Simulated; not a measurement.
## Mn3Pd5: parallel and opposed starts

A self-consistent run ends on one state, which hangs on the start. Several orders of Mn3Pd5 are therefore started and their energies compared.

Method: PBEsol; plane-wave spin-polarised DFT, collinear, default PAW files, self-consistent single point.

In doubt: warnings of the run leave room for a lower electronic state (step 2), so energies may not be the lowest and differences between runs may mislead.

## 1. Starting point

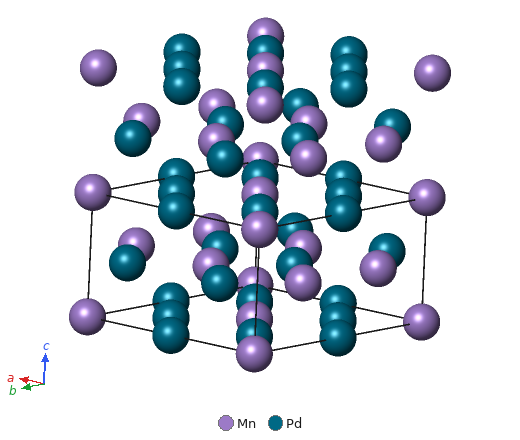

Start, viewed from a free direction; manganese light purple, palladium blue. 1×1×2 cells are drawn. This picture shows the conventional cell, with its axes. Some periodic images of atoms are drawn too.

## 2. Run 1 (ferro +++)

The first start has every moment pointing the same way.

File input.yaml:

```yaml
crystal:
  lattice:
    - [3.584562915, -4.08395016, 0.0]
    - [3.584562915, 4.08395016, 0.0]
    - [0.0, 0.0, 4.09911628]
  atoms:
    - { symbol: Mn, position: [0.0, 0.0, 0.0], spin: 3.5 }
    - { symbol: Mn, position: [0.27565858, 0.72434142, 0.5], spin: 3.5 }
    - { symbol: Mn, position: [0.72434142, 0.27565858, 0.5], spin: 3.5 }
    - { symbol: Pd, position: [0.5, 0.5, 0.0] }
    - { symbol: Pd, position: [0.5, 0.0, 0.0] }
    - { symbol: Pd, position: [0.0, 0.5, 0.0] }
    - { symbol: Pd, position: [0.2235008, 0.2235008, 0.5] }
    - { symbol: Pd, position: [0.7764992, 0.7764992, 0.5] }
magnetization:
  spin_polarized: true
kpoints:
  mp_grid: { grid: [8, 8, 12] }
hamiltonian:
  xc: pbesol
scf:
  occupations: { method: fermi_dirac, width: 0.1 }
checkpoint:
  write: ground.run
  compress: false
  write_wavefunctions: false
  write_every: 100000
```

The run is started by

```console
dft run input.yaml --threads 4 --pin off --max-ram 8192MiB --backend cpu --events-out ev --progress --plain --runs-dir out
```

Numbers of over 12 decimals in the logs are rounded to 6 here.

Output:

```text
Engine: dft, aarch64-unknown-linux-gnu
Pseudopotentials: kind: paw
Pseudopotential: Mn, paw, valence charge 15, recommended cutoff 420 eV (normal), Mn.paw
Pseudopotential: Pd, paw, valence charge 18, recommended cutoff 420 eV (normal), Pd.paw
Functional definition: PBEsol
  exchange = pbesol_x
  correlation = pbesol_c
Crystal: 8 atoms, lattice volume = 120.015 Å³
Basis set: ecut = 420 eV, 2371 PW (Γ)
Bands: 88, of which v1, the nominal top of the filled ones, is band 68 counted from 1 (67 counted from 0)
Symmetry: 8 space group operations
Space group: Cmmm (ITA 65), of the structure as read, at distance tolerance 4.9e-5 Å
Magnetic group: BNS 65.481 (UNI 579), of the structure as read, at distance tolerance 4.9e-5 Å
k-points: 147 of 768
Non-local potential: Mn, projectors of the file, l = 0: 3, l = 1: 2, l = 2: 3, l = 3: 1
Non-local potential: Pd, projectors of the file, l = 0: 2, l = 1: 2, l = 2: 2, l = 3: 1
PAW form: soft (Blöchl's): semilocal exchange-correlation on the pseudo side does not see the compensation charge
PAW frozen core: Mn, regenerated for the run's functional, and the local potential with it (the file was generated under x = pbe(κ = 0.804, μ = 0.219515), c = pbe(β = 0.066725))
PAW frozen core: Pd, regenerated for the run's functional, and the local potential with it (the file was generated under x = pbe(κ = 0.804, μ = 0.219515), c = pbe(β = 0.066725))
PAW one-centre angular grid: Mn, 590 points (default); XC on 64 Gauss nodes
PAW one-centre angular grid: Pd, 590 points (default); XC on 64 Gauss nodes
Initial density: superposition of atomic densities (chi_scale 0.1, normalization cell, long waves kept (reshape's long-wave potential 0.01 eV rms))
Starting moments: Σ|m| = 10.5 μB on 3 of 8 sites
Initial wavefunctions: pseudopotential atomic-orbital guess
Functional: x = pbesol(κ = 0.804, μ = 0.123457), c = pbesol(β = 0.046)
SCF iter   1: F=—  HF=-46157.420423 eV  |F-HF|=—  |Δ(HF+E_count)|=         —  Δρ=1.82e-1 (↑1.51e-1 ↓1.82e-1)  dr2=2.07e2  dr2_m=4.29e-1  M=9.743 μB ∫|m|=9.931 μB  β_m=0.30  ethr=3.10e-3  ⟨swp⟩=5.1  Hψ=80965  notcnv=0  defer=696
Mixer restart at iter 1: flushing history
preconditioner: auto → Kerker (q_TF=auto, 2.782 Å⁻¹)  [metal: Δε(μ)=0.002 eV  Ē_g=6.975 eV  σ=0.100 eV  W_gap=0.01  n_scr=38 (ndim 8)  ℏωp=28.6 eV  f_vac=0.000  D(μ)=13.02/eV (n_scr^D=168)]
spin=Collinear: Kerker preconditioning applied to the charge; magnetization (m = ρ↑ − ρ↓) channel mixes plain (no charge-response kernel on spin).
SCF iter   2: F=—  HF=-46144.486651 eV  |F-HF|=—  |Δ(HF+E_count)|=    1.29e1  Δρ=6.98e-2 (↑5.02e-2 ↓6.98e-2)  dr2=2.44e1  dr2_m=7.61e-1  M=12.145 μB ∫|m|=12.314 μB  β_m=0.36  ethr=3.10e-3  ⟨swp⟩=3.1  Hψ=57903  notcnv=0  defer=1118
SCF iter   3: F=—  HF=-46141.085535 eV  |F-HF|=—  |Δ(HF+E_count)|=    3.40e0  Δρ=3.54e-2 (↑3.40e-2 ↓3.54e-2)  dr2=2.71e0  dr2_m=8.80e-1  M=13.116 μB ∫|m|=13.304 μB  β_m=0.48  ethr=3.10e-3  ⟨swp⟩=2.4  Hψ=44223  notcnv=0  defer=1282
SCF iter   4: F=—  HF=-46140.700884 eV  |F-HF|=—  |Δ(HF+E_count)|=   3.85e-1  Δρ=2.07e-2 (↑1.93e-2 ↓2.07e-2)  dr2=5.35e-1  dr2_m=3.03e-1  M=13.411 μB ∫|m|=13.634 μB  β_m=0.64  ethr=2.01e-3  ⟨swp⟩=2.0  Hψ=33226  notcnv=0  defer=1563
SCF iter   5: F=—  HF=-46140.696112 eV  |F-HF|=—  |Δ(HF+E_count)|=   4.77e-3  Δρ=9.13e-3 (↑8.54e-3 ↓9.13e-3)  dr2=3.07e-1  dr2_m=2.92e-3  M=13.505 μB ∫|m|=13.758 μB  β_m=0.56  ethr=3.97e-4  ⟨swp⟩=2.1  Hψ=47844  notcnv=0  defer=1609
SCF iter   6: F=—  HF=-46140.705383 eV  |F-HF|=—  |Δ(HF+E_count)|=   9.27e-3  Δρ=5.16e-3 (↑1.68e-3 ↓5.16e-3)  dr2=5.00e-2  dr2_m=5.50e-3  M=13.544 μB ∫|m|=13.801 μB  β_m=0.78  ethr=2.28e-4  ⟨swp⟩=2.0  Hψ=35074  notcnv=0  defer=1615
SCF iter   7: F=—  HF=-46140.720919 eV  |F-HF|=—  |Δ(HF+E_count)|=         —  Δρ=9.30e-4 (↑9.30e-4 ↓9.23e-4)  dr2=5.05e-3  dr2_m=2.31e-4  M=13.561 μB ∫|m|=13.819 μB  β_m=0.78  ethr=3.70e-5  ⟨swp⟩=2.0  Hψ=37266  notcnv=0  defer=1619
Mixer restart at iter 7: flushing history
SCF iter   8: F=—  HF=-46140.720252 eV  |F-HF|=—  |Δ(HF+E_count)|=   6.67e-4  Δρ=7.33e-4 (↑7.33e-4 ↓6.68e-4)  dr2=1.20e-3  dr2_m=2.25e-5  M=13.558 μB ∫|m|=13.817 μB  β_m=0.85  ethr=3.74e-6  ⟨swp⟩=2.0  Hψ=34829  notcnv=0  defer=1615
SCF iter   9: F=—  HF=-46140.721574 eV  |F-HF|=—  |Δ(HF+E_count)|=   1.32e-3  Δρ=3.63e-4 (↑2.39e-4 ↓3.63e-4)  dr2=8.16e-5  dr2_m=8.60e-5  M=13.554 μB ∫|m|=13.814 μB  β_m=0.90  ethr=8.88e-7  ⟨swp⟩=2.0  Hψ=41473  notcnv=0  defer=1610
SCF iter  10: F=—  HF=-46140.721646 eV  |F-HF|=—  |Δ(HF+E_count)|=   7.16e-5  Δρ=2.74e-4 (↑2.63e-4 ↓2.74e-4)  dr2=3.24e-4  dr2_m=5.96e-6  M=13.554 μB ∫|m|=13.815 μB  β_m=0.90  ethr=6.05e-8  ⟨swp⟩=2.0  Hψ=44716  notcnv=0  defer=1611
SCF iter  11: F=—  HF=-46140.721651 eV  |F-HF|=—  |Δ(HF+E_count)|=   5.51e-6  Δρ=1.23e-4 (↑1.23e-4 ↓5.53e-5)  dr2=1.83e-5  dr2_m=4.71e-6  M=13.552 μB ∫|m|=13.813 μB  β_m=0.78  ethr=6.05e-8  ⟨swp⟩=2.0  Hψ=44829  notcnv=0  defer=1610
SCF iter  12: F=—  HF=-46140.721643 eV  |F-HF|=—  |Δ(HF+E_count)|=   8.44e-6  Δρ=1.17e-5 (↑1.12e-5 ↓1.17e-5)  dr2=7.74e-7  dr2_m=8.58e-9  M=13.553 μB ∫|m|=13.814 μB  β_m=0.89  ethr=1.36e-8  ⟨swp⟩=2.0  Hψ=39155  notcnv=0  defer=1610
SCF iter  13: F=—  HF=-46140.721643 eV  |F-HF|=—  |Δ(HF+E_count)|=   6.66e-8  Δρ=1.60e-5 (↑1.60e-5 ↓4.68e-6)  dr2=3.12e-7  dr2_m=5.17e-8  M=13.553 μB ∫|m|=13.814 μB  β_m=0.74  ethr=5.73e-10  ⟨swp⟩=2.0  Hψ=43983  notcnv=0  defer=1610
SCF iter  14: F=—  HF=-46140.721643 eV  |F-HF|=—  |Δ(HF+E_count)|=   1.03e-7  Δρ=2.49e-6 (↑2.49e-6 ↓1.32e-6)  dr2=1.95e-8  dr2_m=1.43e-9  M=13.553 μB ∫|m|=13.814 μB  β_m=0.86  ethr=2.31e-10  ⟨swp⟩=2.0  Hψ=38958  notcnv=0  defer=1610
SCF iter  15: F=-46140.721643 eV  HF=-46140.721643 eV  |F-HF|=3.07e-9  |Δ(HF+E_count)|=   3.12e-9  Δρ=8.70e-7 (↑7.24e-7 ↓8.70e-7)  dr2=3.51e-9  dr2_m=2.05e-11  M=13.553 μB ∫|m|=13.814 μB  ethr=1.44e-11  ⟨swp⟩=1.1  Hψ=66040  notcnv=0
SCF 1 converged in 15 iterations: F = -46140.721643 eV  dr2 = 3.51e-9
  greatest PAW one-centre occupation: 1.002 electrons in one spin orbital (limit 2), on the Mn atom at site 0 (counted from 0), in its partial waves of l = 1
WARN: an SCF from ferrimagnetic starting moments (-3.98, 3.97, 3.97, 0.00, 0.00, 0.00, 0.00, 0.00 Bohr magnetons, atom by atom) was not made, by what the run has read of turns of its moments that order reads lower: the deck asks for what bars it, or types moments that do (magnetization.spin_polarized, in the input reference, names some of the keys), or the run goes by scf.lower_state_search: light, the default, which as a rule tries one only behind a close that has lost an order of both signs, or on which an open d or half-filled 4f shell of a PAW file has lost a moment that was set nearer to Hund's than to what is left; [rest of the remark cut]
SCF converged after 15 iterations
Magnetization: 13.5530 μB (74.2765 up, 60.7235 down)
Absolute magnetization: 13.8141 μB (∫|ρ↑−ρ↓|, with the PAW one-centre terms)
Spin contamination: 0.3463 ħ² per cell (⟨S²⟩ above its minimum at these occupations)
Per-site moments (μB) at R_I (Å): [(3.874947, 1.073140), (3.912305, 1.113523), (3.912305, 1.113523), (0.229015, 1.120751), (0.296044, 1.120751), (0.296044, 1.120751), (0.298019, 1.073140), (0.298019, 1.073140)]
Free energy (F): -46140.721643 eV
Harris-Foulkes:  -46140.721643 eV  (|F-HF|=3.07e-9)
Internal energy: -46140.626142 eV  (E = F + TS)
E sigma→0 (E₀):  -46140.673893 eV
Entropy (-TS):   -0.095500 eV (-11.938 meV/atom)
Fermi energy:    17.533229 eV
--- Per-component energies (eV) ---
  E_band       = -1501.164267
  E_kinetic    = 3467.801662
  E_local      = -14758.657484  (includes V_loc(G=0)·N_el)
  E_nonlocal   = 1843.353041
  E_hartree    = 5994.257515
  E_xc         = -1171.989584
  E_vxc        = -1484.369344  (∫ρ·V_xc dr)
  E_paw        = -22246.687798  (= ΣΔE_a)
  E_vpaw       = -2557.808363  (= ΣTr[D̂ρ^β])
  E_aug_tail   = 0.000969  (compensation charges beyond the density's cutoff)
  E_ewald      = -19270.726034
  E_core_change = 2.021571  (= ΣΔE_core)
  E_smearing   = -0.095500  (= −TS)
  E_closure    = 0.000000  (closes the sum)
  Σ components = -46140.721643   (vs F -46140.721643, Δ=0.00e0)
```

It took 87 s on 4 threads of Arm Neoverse V1, shared host; peak memory 2.1 GiB; 5.7 min of CPU time.

Site moment by atom:

```
atom  site moment (μB)
 Mn1              3.87
 Mn2              3.91
 Mn3              3.91
 Pd4              0.23
 Pd5              0.30
 Pd6              0.30
 Pd7              0.30
 Pd8              0.30
```

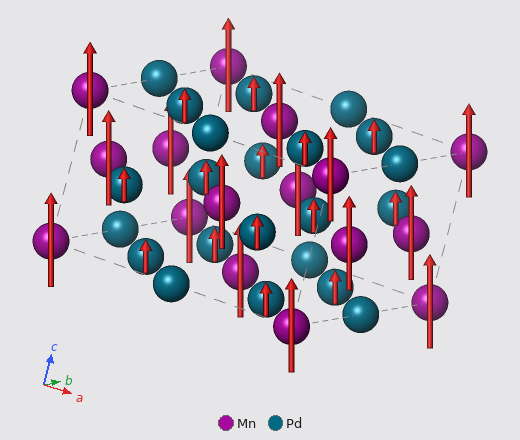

Site moment as arrows, the longest 3.91 μB. Up and down stand for the sign. Arrows give size and sign along the axis of quantisation, drawn up and down the page. Each arrow also spans its atom, so small moments look longer than they are. Some periodic images of atoms are drawn too.

The run ends ferromagnetic, with moments up to 3.91 μB.

## 3. Start 2: ferri +−−

Opposed moments come next; the k mesh has the same density, so that energies compare.

Changes to input.yaml since step 2:

```diff
@@ -7,4 +7,4 @@
     - { symbol: Mn, position: [0.0, 0.0, 0.0], spin: 3.5 }
-    - { symbol: Mn, position: [0.27565858, 0.72434142, 0.5], spin: 3.5 }
-    - { symbol: Mn, position: [0.72434142, 0.27565858, 0.5], spin: 3.5 }
+    - { symbol: Mn, position: [0.27565858, 0.72434142, 0.5], spin: -3.5 }
+    - { symbol: Mn, position: [0.72434142, 0.27565858, 0.5], spin: -3.5 }
     - { symbol: Pd, position: [0.5, 0.5, 0.0] }
```

Output:

```text
[...]
Crystal: 8 atoms, lattice volume = 120.015 Å³
Basis set: ecut = 420 eV, 2371 PW (Γ)
Bands: 88, of which v1, the nominal top of the filled ones, is band 68 counted from 1 (67 counted from 0)
Symmetry: 8 space group operations
[...]
k-points: 147 of 768
[...]
Starting moments: Σ|m| = 10.5 μB on 3 of 8 sites
[...]
SCF iter   1: F=—  HF=-46157.745487 eV  |F-HF|=—  |Δ(HF+E_count)|=         —  Δρ=1.72e-1 (↑1.72e-1 ↓1.58e-1)  dr2=2.00e2  dr2_m=3.70e-1  M=-3.792 μB ∫|m|=9.709 μB  β_m=0.30  ethr=3.10e-3  ⟨swp⟩=5.0  Hψ=82009  notcnv=0  defer=788
[...]
SCF iter  15: F=-46141.010980 eV  HF=-46141.010980 eV  |F-HF|=3.83e-8  |Δ(HF+E_count)|=   9.20e-9  Δρ=2.97e-6 (↑2.97e-6 ↓2.26e-6)  dr2=4.26e-8  dr2_m=3.05e-10  M=-4.171 μB ∫|m|=12.748 μB  ethr=4.84e-11  ⟨swp⟩=1.0  Hψ=55564  notcnv=0
SCF 1 converged in 15 iterations: F = -46141.010980 eV  dr2 = 4.26e-8
[...]
SCF converged after 15 iterations
Magnetization: -4.1712 μB (65.4144 up, 69.5856 down)
Absolute magnetization: 12.7656 μB (∫|ρ↑−ρ↓|, with the PAW one-centre terms)
[...]
Per-site moments (μB) at R_I (Å): [(3.840583, 1.073140), (-3.888359, 1.113523), (-3.888359, 1.113523), (-0.108350, 1.120751), (-0.035763, 1.120751), (-0.035763, 1.120751), (-0.025792, 1.073140), (-0.025792, 1.073140)]
Free energy (F): -46141.010980 eV
[...]
Internal energy: -46140.896854 eV  (E = F + TS)
E sigma→0 (E₀):  -46140.953917 eV
Entropy (-TS):   -0.114126 eV (-14.266 meV/atom)
Fermi energy:    17.466761 eV
[...]
```

It took 83 s on 4 threads; peak memory 2.2 GiB; 5.4 min of CPU time.

Site moment by atom:

```
atom  site moment (μB)
 Mn1              3.84
 Mn2             -3.89
 Mn3             -3.89
 Pd4             -0.11
 Pd5             -0.04
 Pd6             -0.04
 Pd7             -0.03
 Pd8             -0.03
```

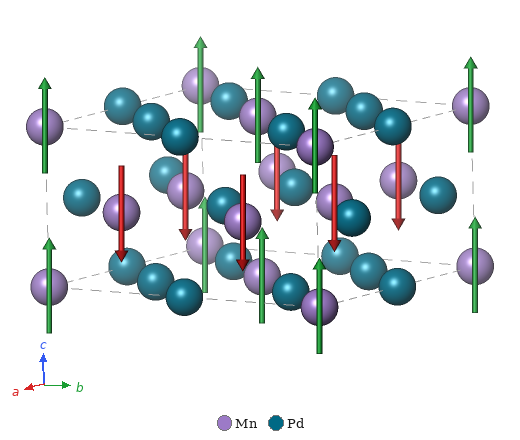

Site moment as arrows, the longest 3.89 μB. Up and down stand for the sign. Arrows give size and sign along the axis of quantisation, drawn up and down the page. The two directions have two colours. Some periodic images of atoms are drawn too.

The run ends ferrimagnetic, with moments up to 3.89 μB, 36.2 meV an atom below the first run in free energy.

## 4. Order 3, typed as antiferro q=(0,1/2,0) +−−++−

Wavevectors q are in fractions of the reciprocal vectors of the first cell as typed.

The cell is doubled to 16 atoms to hold this order.

File input.yaml:

```yaml
crystal:
  lattice:
    - [3.584562915, -4.08395016, 0.0]
    - [7.16912583, 8.16790032, 0.0]
    - [0.0, 0.0, 4.09911628]
  atoms:
    - { symbol: Mn, position: [0.0, 0.0, 0.0], spin: 3.5 }
    - { symbol: Mn, position: [0.0, 0.5, 0.0], spin: -3.5 }
    - { symbol: Mn, position: [0.27565858, 0.36217071, 0.5], spin: -3.5 }
    - { symbol: Mn, position: [0.27565858, 0.86217071, 0.5], spin: 3.5 }
    - { symbol: Mn, position: [0.72434142, 0.13782929, 0.5], spin: 3.5 }
    - { symbol: Mn, position: [0.72434142, 0.63782929, 0.5], spin: -3.5 }
    - { symbol: Pd, position: [0.5, 0.25, 0.0] }
    - { symbol: Pd, position: [0.5, 0.75, 0.0] }
    - { symbol: Pd, position: [0.5, 0.0, 0.0] }
    - { symbol: Pd, position: [0.5, 0.5, 0.0] }
    - { symbol: Pd, position: [0.0, 0.25, 0.0] }
    - { symbol: Pd, position: [0.0, 0.75, 0.0] }
    - { symbol: Pd, position: [0.2235008, 0.1117504, 0.5] }
    - { symbol: Pd, position: [0.2235008, 0.6117504, 0.5] }
    - { symbol: Pd, position: [0.7764992, 0.3882496, 0.5] }
    - { symbol: Pd, position: [0.7764992, 0.8882496, 0.5] }
magnetization:
  spin_polarized: true
kpoints:
  mp_grid: { grid: [8, 4, 12] }
hamiltonian:
  xc: pbesol
scf:
  occupations: { method: fermi_dirac, width: 0.1 }
checkpoint:
  write: ground.run
  compress: false
  write_wavefunctions: false
  write_every: 100000
```

Output:

```text
Engine: dft, aarch64-unknown-linux-gnu
Pseudopotentials: kind: paw
Pseudopotential: Mn, paw, valence charge 15, recommended cutoff 420 eV (normal), Mn.paw
Pseudopotential: Pd, paw, valence charge 18, recommended cutoff 420 eV (normal), Pd.paw
Functional definition: PBEsol
  exchange = pbesol_x
  correlation = pbesol_c
Crystal: 16 atoms, lattice volume = 240.031 Å³
Basis set: ecut = 420 eV, 4707 PW (Γ)
Bands: 175, of which v1, the nominal top of the filled ones, is band 135 counted from 1 (134 counted from 0)
Symmetry: 4 space group operations
[...]
SCF iter  14: F=—  HF=-92281.377369 eV  |F-HF|=—  |Δ(HF+E_count)|=   3.97e-8  Δρ=3.36e-6 (↑3.36e-6 ↓3.36e-6)  dr2=9.99e-8  dr2_m=1.82e-9  M=-0.000 μB ∫|m|=26.246 μB  β_m=0.73  ethr=7.52e-11  ⟨swp⟩=2.0  Hψ=65585  notcnv=0  defer=3982
SCF iter  15: F=-92281.377369 eV  HF=-92281.377369 eV  |F-HF|=5.39e-8  |Δ(HF+E_count)|=   1.51e-8  Δρ=2.15e-6 (↑2.15e-6 ↓2.15e-6)  dr2=6.02e-8  dr2_m=1.66e-10  M=-0.000 μB ∫|m|=26.245 μB  ethr=3.70e-11  ⟨swp⟩=1.1  Hψ=98321  notcnv=0
SCF 1 converged in 15 iterations: F = -92281.377369 eV  dr2 = 6.02e-8
[...]
```

It took 6.5 min on 4 threads; peak memory 6.2 GiB.

The run was cut off at the time limit after its SCF loop had closed; no result of it is taken.

## 5. Order 4, typed as antiferro q=(0,1/2,1/2) +−+−−+

The cell is doubled to 16 atoms to hold this order.

File input.yaml:

```yaml
crystal:
  lattice:
    - [3.584562915, -4.08395016, 0.0]
    - [7.16912583, 8.16790032, 0.0]
    - [3.584562915, 4.08395016, 4.09911628]
  atoms:
    - { symbol: Mn, position: [0.0, 0.0, 0.0], spin: 3.5 }
    - { symbol: Mn, position: [0.0, 0.5, 0.0], spin: -3.5 }
    - { symbol: Mn, position: [0.27565858, 0.11217071, 0.5], spin: 3.5 }
    - { symbol: Mn, position: [0.27565858, 0.61217071, 0.5], spin: -3.5 }
    - { symbol: Mn, position: [0.72434142, 0.88782929, 0.5], spin: -3.5 }
    - { symbol: Mn, position: [0.72434142, 0.38782929, 0.5], spin: 3.5 }
    - { symbol: Pd, position: [0.5, 0.25, 0.0] }
    - { symbol: Pd, position: [0.5, 0.75, 0.0] }
    - { symbol: Pd, position: [0.5, 0.0, 0.0] }
    - { symbol: Pd, position: [0.5, 0.5, 0.0] }
    - { symbol: Pd, position: [0.0, 0.25, 0.0] }
    - { symbol: Pd, position: [0.0, 0.75, 0.0] }
    - { symbol: Pd, position: [0.2235008, 0.8617504, 0.5] }
    - { symbol: Pd, position: [0.2235008, 0.3617504, 0.5] }
    - { symbol: Pd, position: [0.7764992, 0.1382496, 0.5] }
    - { symbol: Pd, position: [0.7764992, 0.6382496, 0.5] }
magnetization:
  spin_polarized: true
kpoints:
  mp_grid: { grid: [8, 7, 14] }
hamiltonian:
  xc: pbesol
scf:
  occupations: { method: fermi_dirac, width: 0.1 }
checkpoint:
  write: ground.run
  compress: false
  write_wavefunctions: false
  write_every: 100000
```

Output:

```text
Engine: dft, aarch64-unknown-linux-gnu
Pseudopotentials: kind: paw
Pseudopotential: Mn, paw, valence charge 15, recommended cutoff 420 eV (normal), Mn.paw
Pseudopotential: Pd, paw, valence charge 18, recommended cutoff 420 eV (normal), Pd.paw
Functional definition: PBEsol
  exchange = pbesol_x
  correlation = pbesol_c
name one with --spill-dir DIR, on a local disk that has 1.79 GiB free on top of a fifth of its size, which is kept free (a 1 TiB disk: 206.59 GiB free)
with nothing else changed it takes a maximum of at least 9.01 GiB, with nothing to spare, and 9.91 GiB leaves up to a tenth: --max-ram 9.91GiB where that set the maximum, else more of the term that did, and with no share typed, where 9.91 GiB is over 0.88 of the host's memory or its container's limit, a share of 0.88 or more that holds the maximum too (--max-ram-frac F), where one does; The budget is ten elevenths of [...]
```

It took 1.7 s on 4 threads; peak memory 0.26 GiB.

The input was rejected at the start.

## 6. The states side by side

Lowest of the starts tried; no proof of the ground state. Ranking, by row:

```
typed order    final state  order kept  energy over the lowest (meV an atom)  energy (meV a magnetic atom)  largest moment (μB)  net moment (μB a cell)  atoms
  ferri +--  ferrimagnetic         yes                                     0                             0                3.888                  -4.171      8
  ferro +++  ferromagnetic         yes                                 36.17                         96.45                3.912                   13.55      8
```

## 7. Results

```json
{
 "lowest state found": "ferrimagnetic (typed ferri +−−)",
 "largest site moment in that state": "3.89 μB",
 "net moment a cell in that state": "-4.17 μB",
 "next state": "ferromagnetic, 96.4 meV a magnetic atom higher"
}
```

Of the runs that finished, the ferrimagnetic state from the start «ferri +−−» lies lowest, with moments up to 3.89 μB, 96 meV a magnetic atom below the next, a ferromagnetic state. The moments on Mn change by no more than 1 % between the orders, so they keep their size. Not in the ranking, since the run did not finish: «antiferro q=(0,1/2,0) +−−++−» and «antiferro q=(0,1/2,1/2) +−+−−+».

**Limits.** Only free energies at a smearing of 0.1 eV are compared; with states at the Fermi level the differences shift at zero width. Only 2 distinct collinear end states were compared; further patterns, canted and longer-period orders are not in the ranking. The cell is a computed entry of a database, at its computed volume; whether it is the phase that this substance takes at low temperature was not checked, so the results belong to this structure alone.

[Logs and program files are shortened in this print: banners, set-up blocks, solver, clock and traceback lines can be left out without a mark of their own.]

[Logs are printed without paths, hosts, clocks, repeated set-up lines and the standing remarks that a program may print on its own settings, such as how far it seeks lower states.]

[Hosts, paths, dates, database ids (printed as entryN), source tags and the programs' standing remarks are cut or masked in the printed files.]

[Where a cell is said to come from a database of computed structures, the database is the Materials Project.]
